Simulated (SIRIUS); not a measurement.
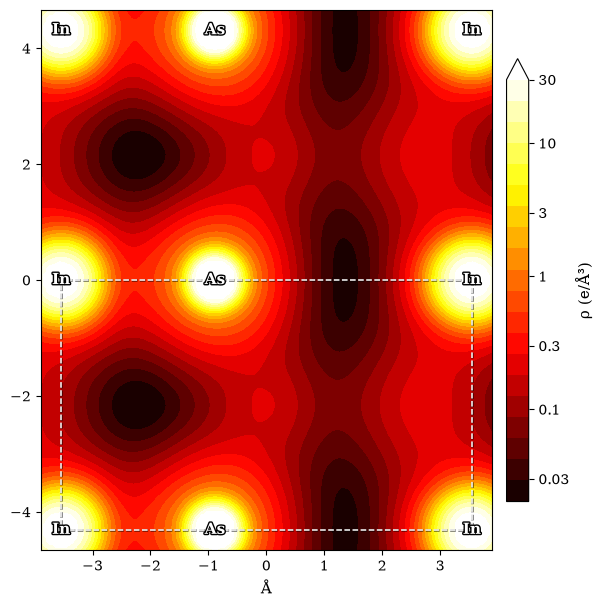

The picture shows: InAs. Electron density on the (11̄0) plane of the conventional cell.

Space group P6₃mc; a structure from a database of computed crystals, not necessarily the ambient phase.

Computed with Kohn-Sham DFT of a periodic cell, PBEsol, all-electron FP-LAPW in SIRIUS 7.12.0.

What does the map show?

Answer.
- Atoms in the plane: In and As.
- In–As (2.65 Å): ρ is about 0.4 e/Å³ halfway.
- Between the atoms the lowest density in this plane is 0.02 e/Å³.

Run time: a run of the PBEsol band structure behind this (4 atoms in its input) took 8.7 min of wall time on one thread of Intel Xeon at 2.5 GHz (Skylake/Cascade Lake). The host was shared with other jobs, which can slow a run.
